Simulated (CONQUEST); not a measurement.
# Run report: Ta, density-of-states run

- system: Ta (slab, 9 atoms in the cell)
- method: Kohn-Sham DFT of a periodic cell, B86bPBE, PseudoDojo NC PBE, no spin polarisation (CONQUEST 1.3)

The structure derives from an entry of the Crystallography Open Database. It belongs to a series of runs on one base structure; here: the (2 1 1) slab of Ta, cut from the database cell, not relaxed.

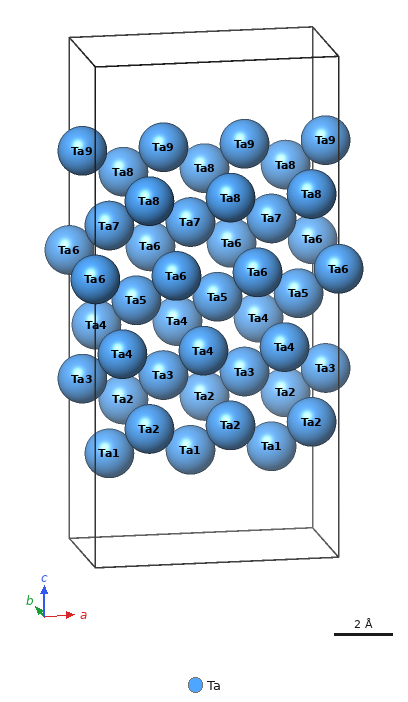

*The input geometry (spheres-only view of the 3 × 1 repeat of the cell, with the vacuum cut short, seen slightly off an axis; atoms are numbered from 1 in the order of the input). An atom can appear more than once, as a periodic image.*

**Input**
```
IO.Title Ta
IO.Coordinates coords.dat
IO.FractionalAtomicCoords T
IO.Iprint 2
IO.Iprint_init 1
General.NumberOfSpecies 1
General.PseudopotentialType hamann
General.FunctionalType -105130
General.DifferentFunctional T
AtomMove.TypeOfRun static
AtomMove.FullStress T
Grid.GridCutoff 100
DM.SolutionMethod diagon
Diag.MPMesh T
Diag.GammaCentred T
Diag.MPMeshX 7
Diag.MPMeshY 4
Diag.MPMeshZ 1
Diag.kT 0.00099223
minE.SCTolerance 1e-6
SC.MaxIters 100
IO.AtomChargeOutput T
SC.KerkerPreCondition T
SC.KerkerFactor 0.3
SC.LinearMixingFactor 0.3
IO.writeDOS T
IO.write_proj_DOS T
IO.DumpChargeDensity T
IO.DumpESPot T
%block ChemicalSpeciesLabel
1 180.950 Ta
%endblock
```

Command:
```bash
Conquest, then PostProcessCQ with the Process lines added to Conquest_input
```

**What the program printed**
```
Simulation cell dimensions:     5.4048 a0 x     8.8260 a0 x    48.7287 a0

      Atomic coordinates (a0)
         Atom         X         Y         Z  Species
            1    1.8016    4.4130   14.1729        1
            2    3.6032    0.0000   16.7208        1
            3    0.0000    4.4130   19.2686        1
            4    1.8016    0.0000   21.8165        1
            5    3.6032    4.4130   24.3643        1
            6    0.0000    0.0000   26.9122        1
            7    1.8016    4.4130   29.4600        1
            8    3.6032    0.0000   32.0079        1
            9    0.0000    4.4130   34.5558        1

         Monkhorst-Pack mesh:   7 x   4 x   1 gamma-centred
        This calculation includes non-local pseudopotentials,
         with a maximum core radius of      7.79231071

    Job title: Ta
    Job to be run: static calculation

    Ground state search:
      Support functions represented with PAO basis
      1:1 PAO to SF mapping
      Non-spin-polarised electrons
      Solving for the K matrix using diagonalisation
      Using Fermi-Dirac smearing

    Integration grid size:     32 x   40 x  240

    Integration grid spacing:  0.169 a0 x 0.221 a0 x 0.203 a0

    Number of species:  1
    --------------------------------------------------------
    |   #  mass (au)  Charge (e)  SF Rad (a0)  NSF  Label  |
    --------------------------------------------------------
    |   1    180.950      13.000        8.164   13  Ta     |
    --------------------------------------------------------
          SCF tolerance:                 0.00000100
          SCF iterations:               100

    LibXC version:  6. 2. 2
    Using the GGA functional Becke 86 with modified gradient correction
    Using the GGA functional Perdew, Burke & Ernzerhof

           radial cut-off to be used is taken to be max PAO cut-off radius for this species:    7.792311

           greatest ang. mom. for making density from PAOs:  2
    Minimum blocs/proc is     4800. Maximum blocs/proc is     4800
    set_atom_dens: In set_atomic_density, electrons :     117.000000000000
 matrix_size & matrix_size_padH =          117         117

    Screened ion int: energy:    -403.688299483736 Ha

    new_SC_potl: Starting.  Tolerance:  0.10000E-05

    PulayMixSC: Starting Pulay mixing, A_up =  0.300 A_dn =  0.300
    PulayMixSC: Spin non-polarised calculation.
    PulayMixSC: with Kerker preconditioning, q0 =  0.300
          Harris-Foulkes Energy            :      -586.154825718642314 Ha
          GroundState Energy (E-(1/2)TS)   :      -586.155251586057602 Ha
          Free Energy (E-TS)               :      -586.155677453472890 Ha
          DFT Total Energy                 :      -583.061280640023597 Ha
          Total number of electrons        :       116.999999999998465
    PulayMixSC: Pulay iteration     1 residual:              0.16653E-02
          Harris-Foulkes Energy            :      -586.113191517178393 Ha
          GroundState Energy (E-(1/2)TS)   :      -586.113653233074501 Ha
          Free Energy (E-TS)               :      -586.114114948970496 Ha
          DFT Total Energy                 :      -584.071979265483833 Ha
          Total number of electrons        :       117.000056386917123
    PulayMixSC: Pulay iteration     2 residual:              0.13360E-02
          Harris-Foulkes Energy            :      -586.046050924176143 Ha
          GroundState Energy (E-(1/2)TS)   :      -586.046712257509853 Ha
          Free Energy (E-TS)               :      -586.047373590843449 Ha
          DFT Total Energy                 :      -585.845759916980796 Ha
          Total number of electrons        :       117.000205893363571
    PulayMixSC: Pulay iteration     3 residual:              0.69843E-03
          Harris-Foulkes Energy            :      -586.040443596971159 Ha
          GroundState Energy (E-(1/2)TS)   :      -586.041055698813011 Ha
          Free Energy (E-TS)               :      -586.041667800654750 Ha
          DFT Total Energy                 :      -585.657645963585878 Ha
          Total number of electrons        :       117.000178731204514
    PulayMixSC: Pulay iteration     4 residual:              0.56334E-03
          Harris-Foulkes Energy            :      -586.018453431560488 Ha
          GroundState Energy (E-(1/2)TS)   :      -586.019055161948472 Ha
          Free Energy (E-TS)               :      -586.019656892336343 Ha
          DFT Total Energy                 :      -585.906334236833231 Ha
          Total number of electrons        :       117.000207494437774
    PulayMixSC: Pulay iteration     5 residual:              0.27085E-03
          Harris-Foulkes Energy            :      -586.016714895055429 Ha
          GroundState Energy (E-(1/2)TS)   :      -586.017311075125917 Ha
          Free Energy (E-TS)               :      -586.017907255196405 Ha
          DFT Total Energy                 :      -585.867377874932799 Ha
          Total number of electrons        :       117.000192159611771
    PulayMixSC: Pulay iteration     6 residual:              0.24412E-03
          Harris-Foulkes Energy            :      -586.010459951904522 Ha
          GroundState Energy (E-(1/2)TS)   :      -586.011135472266801 Ha
          Free Energy (E-TS)               :      -586.011810992629194 Ha
          DFT Total Energy                 :      -585.949096111561971 Ha
          Total number of electrons        :       117.000191305948988
    PulayMixSC: Pulay iteration     7 residual:              0.15931E-03
          Harris-Foulkes Energy            :      -586.009107254080732 Ha
          GroundState Energy (E-(1/2)TS)   :      -586.009785106639583 Ha
          Free Energy (E-TS)               :      -586.010462959198321 Ha
          DFT Total Energy                 :      -585.951190055604002 Ha
          Total number of electrons        :       117.000190713144107
    PulayMixSC: Pulay iteration     8 residual:              0.13716E-03
          Harris-Foulkes Energy            :      -586.006475131573211 Ha
          GroundState Energy (E-(1/2)TS)   :      -586.007178317738067 Ha
          Free Energy (E-TS)               :      -586.007881503903036 Ha
          DFT Total Energy                 :      -585.980099908610327 Ha
          Total number of electrons        :       117.000200688336506
    PulayMixSC: Pulay iteration     9 residual:              0.10981E-03
          Harris-Foulkes Energy            :      -586.005841340531106 Ha
          GroundState Energy (E-(1/2)TS)   :      -586.006546086405024 Ha
          Free Energy (E-TS)               :      -586.007250832279055 Ha
          DFT Total Energy                 :      -585.980033091272958 Ha
          Total number of electrons        :       117.000200679026875
    PulayMixSC: Pulay iteration    10 residual:              0.10048E-03
          Harris-Foulkes Energy            :      -586.004851717095789 Ha
          GroundState Energy (E-(1/2)TS)   :      -586.005569811806822 Ha
          Free Energy (E-TS)               :      -586.006287906517969 Ha
          DFT Total Energy                 :      -585.985646283918186 Ha
          Total number of electrons        :       117.000202141533947
[... 32 further cycles ...]
    PulayMixSC: Pulay iteration    43 residual:              0.19428E-05
          Harris-Foulkes Energy            :      -586.000016189228177 Ha
          GroundState Energy (E-(1/2)TS)   :      -586.000775454387508 Ha
          Free Energy (E-TS)               :      -586.001534719546839 Ha
          DFT Total Energy                 :      -586.000040222158077 Ha
          Total number of electrons        :       117.000201384964342
    PulayMixSC: Pulay iteration    44 residual:              0.17619E-05
          Harris-Foulkes Energy            :      -586.000015770422920 Ha
          GroundState Energy (E-(1/2)TS)   :      -586.000774913246801 Ha
          Free Energy (E-TS)               :      -586.001534056070682 Ha
          DFT Total Energy                 :      -586.000040643920215 Ha
          Total number of electrons        :       117.000202656994659
    PulayMixSC: Pulay iteration    45 residual:              0.16151E-05
          Harris-Foulkes Energy            :      -586.000015714656115 Ha
          GroundState Energy (E-(1/2)TS)   :      -586.000774751535118 Ha
          Free Energy (E-TS)               :      -586.001533788414008 Ha
          DFT Total Energy                 :      -586.000040595568066 Ha
          Total number of electrons        :       117.000203360376844
    PulayMixSC: Pulay iteration    46 residual:              0.15194E-05
          Harris-Foulkes Energy            :      -586.000016543970673 Ha
          GroundState Energy (E-(1/2)TS)   :      -586.000775530457872 Ha
          Free Energy (E-TS)               :      -586.001534516945071 Ha
          DFT Total Energy                 :      -586.000040773572664 Ha
          Total number of electrons        :       117.000201817706582
    PulayMixSC: Pulay iteration    47 residual:              0.14509E-05
          Harris-Foulkes Energy            :      -586.000018703264573 Ha
          GroundState Energy (E-(1/2)TS)   :      -586.000777667664352 Ha
          Free Energy (E-TS)               :      -586.001536632064131 Ha
          DFT Total Energy                 :      -586.000040896262135 Ha
          Total number of electrons        :       117.000200726354294
    PulayMixSC: Pulay iteration    48 residual:              0.13675E-05
          Harris-Foulkes Energy            :      -586.000021252259103 Ha
          GroundState Energy (E-(1/2)TS)   :      -586.000780237710956 Ha
          Free Energy (E-TS)               :      -586.001539223162695 Ha
          DFT Total Energy                 :      -586.000040639242002 Ha
          Total number of electrons        :       117.000201963484614
    PulayMixSC: Pulay iteration    49 residual:              0.12854E-05
          Harris-Foulkes Energy            :      -586.000024871229243 Ha
          GroundState Energy (E-(1/2)TS)   :      -586.000783909279448 Ha
          Free Energy (E-TS)               :      -586.001542947329654 Ha
          DFT Total Energy                 :      -586.000040542767010 Ha
          Total number of electrons        :       117.000202772246453
    PulayMixSC: Pulay iteration    50 residual:              0.11872E-05
          Harris-Foulkes Energy            :      -586.000029270312325 Ha
          GroundState Energy (E-(1/2)TS)   :      -586.000788382090150 Ha
          Free Energy (E-TS)               :      -586.001547493867974 Ha
          DFT Total Energy                 :      -586.000040498331600 Ha
          Total number of electrons        :       117.000200767367687
    PulayMixSC: Pulay iteration    51 residual:              0.10435E-05
          Harris-Foulkes Energy            :      -586.000031944156717 Ha
          GroundState Energy (E-(1/2)TS)   :      -586.000791071895719 Ha
          Free Energy (E-TS)               :      -586.001550199634835 Ha
          DFT Total Energy                 :      -586.000040575318053 Ha
          Total number of electrons        :       117.000199894263957
    PulayMixSC: Pulay iteration    52 residual:              0.96514E-06
    PulayMixSC: Reached SCF tolerance of  0.96514E-06 after     52 iterations
      | Number of electrons      =       117.000200
      |* band energy as 2Tr[K.H] =      -136.241668445474090 Ha
      |  screened ion-ion energy =      -403.688299483736330 Ha
      |  Ha correction           =        -4.287552816360344 Ha
      |  XC correction           =       -41.782481298171817 Ha
      | GS Energy as E-(1/2)TS   =      -586.000791071895719 Ha
      | Free Energy as E-TS      =      -586.001550199634835 Ha
      |* Harris-Foulkes energy   =      -586.000031944156717 Ha
      |* DFT total energy        =      -586.000040575318053 Ha
      |  estimated accuracy      =         0.000008631161336 Ha
    get_E_and_F: Change in energy during last step of electronic optimisation: -0.26738E-05

    BIBLIOGRAPHY: Please consider citing the following references in the conquest.bib file

    CONQUEST:         Bowler2002pt, Miyazaki2004, Nakata2020
    Basis:            Bowler2019
    DM:               Bowler:2006xr
    Pseudopotentials: Hamann2013, Bowler2019
    XC references from LibXC:
      A. D. Becke.,  J. Chem. Phys. 84, 4524 (1986)
      J. P. Perdew, K. Burke, and M. Ernzerhof.,  Phys. Rev. Lett. 77, 3865 (1996)

    Warnings written to file Conquest_warnings; please check
```

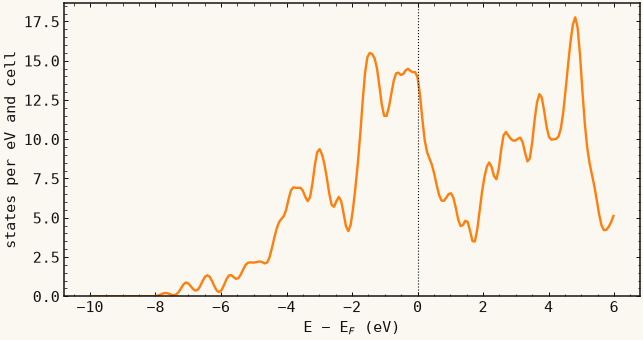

*Density of states from the levels on the mesh of the run, whose fine structure reflects that mesh, with energies from the Fermi level of the run.*

At the top of the window the curve may fall because the computed bands end.

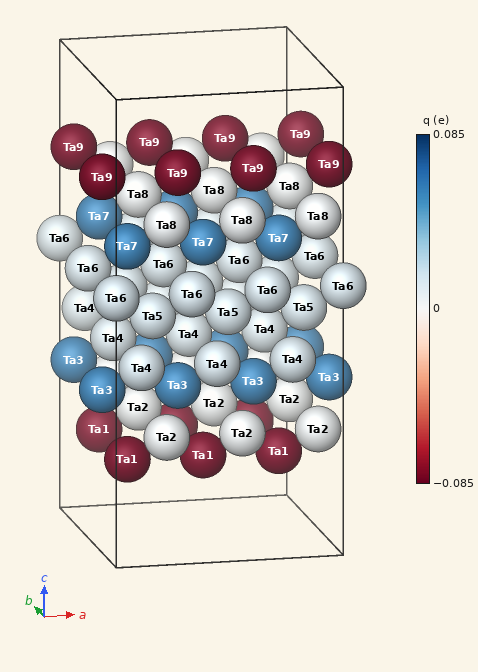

*Mulliken charges, as the colour of each atom (spheres-only view of the 3 × 2 repeat of the cell, with the vacuum cut short, seen slightly off an axis; atoms are numbered from 1 in the order of the input; Mulliken charges depend strongly on the basis).*

By element: Ta −0.08 to +0.06 e.

**Summary**

```csv
quantity,value
outcome,converged
electrons treated,117
free energy,−15945.9145 eV
gap on the k-point mesh,none (metallic)
hardware,"1 thread of AMD EPYC (Zen 3), 24 GiB of memory available, shared host"
wall time,3.9 min
peak memory,1.1 GiB
```

**Remarks**

Settings chosen away from the usual ones: the (2 1 1) slab of Ta, cut from the database cell, not relaxed. Further notes kept with the run: read_and_write: Functional in input file differs to pseudopotential but proceeding: -105130 101. Points of doubt noted for this run: potential of other functional; small atomic basis. Spin–orbit coupling is left out, which matters for Ta.
